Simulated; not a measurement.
**Single-point calculation of Si2H6O3**

- system: Si2H6O3
- method: RKS PBE0-D4/def2-TZVPP

The geometry comes from this level: PBE0-D4/def2-TZVP.

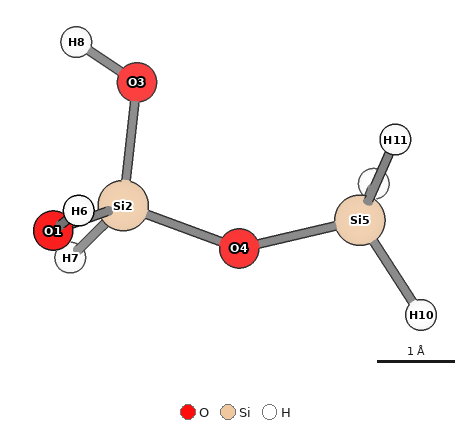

Figure 1. The input geometry (ball-and-stick view, seen at a tilt; atoms are numbered from 1 in the order of the input). Bond lengths as drawn: H–O 0.96 Å, H–Si 1.47 to 1.49 Å and O–Si 1.62 to 1.64 Å.

**Input**
```yaml
crystal:
  periodic: [false, false, false]
  atoms:
    - {symbol: O, position_ang: [-2.050090, 0.722466, 1.083641]}
    - {symbol: Si, position_ang: [-0.434525, 0.605765, 0.893286]}
    - {symbol: O, position_ang: [0.207122, -0.703976, 1.641543]}
    - {symbol: O, position_ang: [-0.039661, 0.422614, -0.668726]}
    - {symbol: Si, position_ang: [0.977397, -0.380036, -1.674254]}
    - {symbol: H, position_ang: [-2.605673, 0.045495, 0.693810]}
    - {symbol: H, position_ang: [0.098695, 1.867516, 1.435603]}
    - {symbol: H, position_ang: [0.074218, -0.792011, 2.586049]}
    - {symbol: H, position_ang: [2.373371, -0.310104, -1.171871]}
    - {symbol: H, position_ang: [0.897341, 0.267887, -3.006208]}
    - {symbol: H, position_ang: [0.567305, -1.802618, -1.792273]}
basis:
  gaussian: {orbitals: def2-TZVPP}
hamiltonian: {xc: pbe0, dispersion: d4}
output: {orbitals: {seedname: orbitals}}
```

Hardware: 4 threads of Arm Neoverse V2, 23 GiB of memory available, shared host.

Launched with:
```bash
dft run in.yaml --threads 4 --pin off --events-out ev --progress --plain --max-ram 10444MiB
```

**The program's output**
```
Functional definition: PBE0
  name "PBE0"
  cite "Adamo & Barone, J. Chem. Phys. 110, 6158 (1999) doi:10.1063/1.478522"
  cite "Perdew, Burke & Ernzerhof, Phys. Rev. Lett. 77, 3865 (1996) doi:10.1103/PhysRevLett.77.3865"
  parent pbe
  parameter a = 0.25
  parameter kappa = 0.804
  parameter beta = 0.06672455060314922
  exchange = (1 - a)*pbe_x(kappa = kappa, mu = beta*pi^2/3) + a*exact_x
  correlation = pbe_c(beta = beta)
1389 factors; their error is unknown
mean field evaluation 1: about -21978.5358 eV, gradient 8.5e1 eV
mean field evaluation 2: about -21962.7654 eV, gradient 1.3e2 eV
mean field evaluation 4: about -21989.3166 eV, gradient 5.8e0 eV
mean field evaluation 8: about -21989.3670 eV, gradient 2.5e-2 eV
mean field evaluation 16: about -21989.4152 eV, gradient 2.2e-5 eV
mean field -21989.41518878 eV, -808.0961032267 hartree, gradient 2.2e-5 eV, S^2 0.000000; 0 other end points of the search recorded, 0 dependent functions left out
reference -21989.41522355 eV, -808.0961045047 hartree; 29, 29 occupied and 232, 232 virtual orbitals, 1389 factors
Total energy: -21989.61659102 eV, -808.1035046224 hartree
```

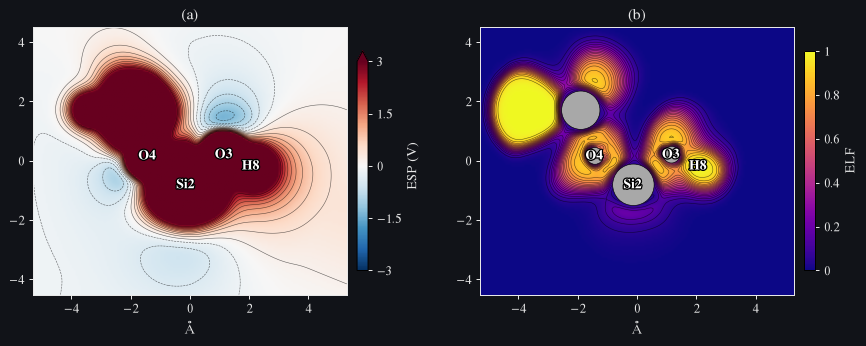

Figure 2. (a) molecular electrostatic potential; (b) ELF on the plane of atoms Si2, O3 and H8. Grey discs, where drawn, cover atomic cores. Atoms in the plane: Si, O and H.

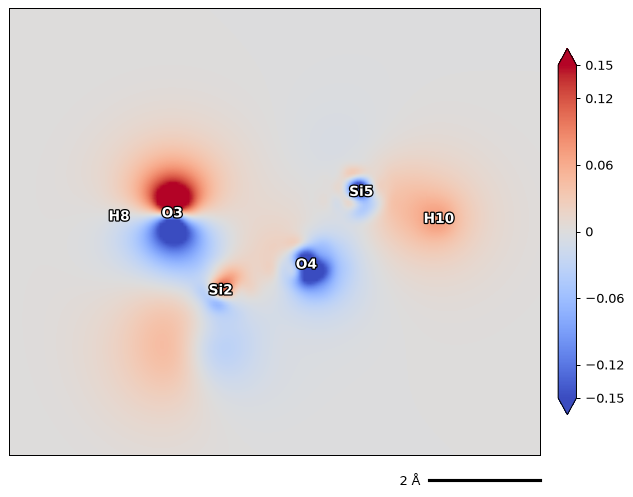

Figure 3. One frontier orbital on the plane of atoms O4, Si5 and H10 (values in Å⁻³ᐟ²; the overall sign is arbitrary). The HOMO, at −8.84 eV. Its weight (Hirshfeld) is mainly on O4 (30 %), Si5 (20 %), H11 (15 %) and H9 (15 %).

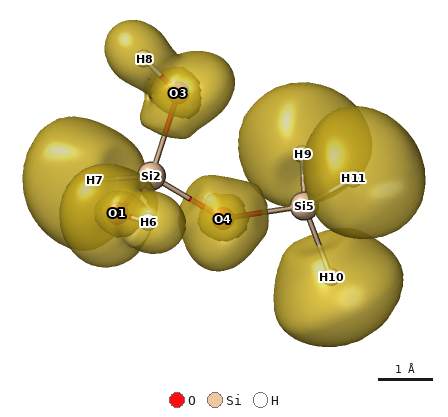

Figure 4. Isosurface of the ELF at 0.75 (yellow), seen at a tilt. Only the valence region is drawn (cores and ρ < 0.01 e/Å³ removed).

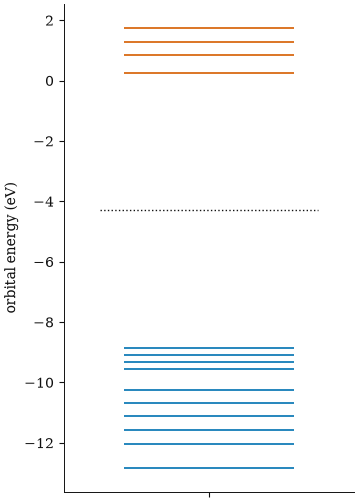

Figure 5. Orbital energies near the frontier; the dotted line parts filled from empty levels, and levels within 0.02 eV of each other stand side by side. Highest filled −8.84 eV, lowest empty 0.24 eV, 9.08 eV apart.

**Results in brief**

| quantity | value |
| --- | --- |
| outcome | converged |
| total energy | −21989.6166 eV |
| mean-field energy | −21989.4152 eV |
| dispersion energy | −0.2014 eV |
| SCF solution under orbital rotations | stable |
| HOMO | −8.84 eV |
| LUMO | 0.24 eV |
| wall time | 3.7 s (CPU time 14 s) |
| peak memory | 0.67 GiB |
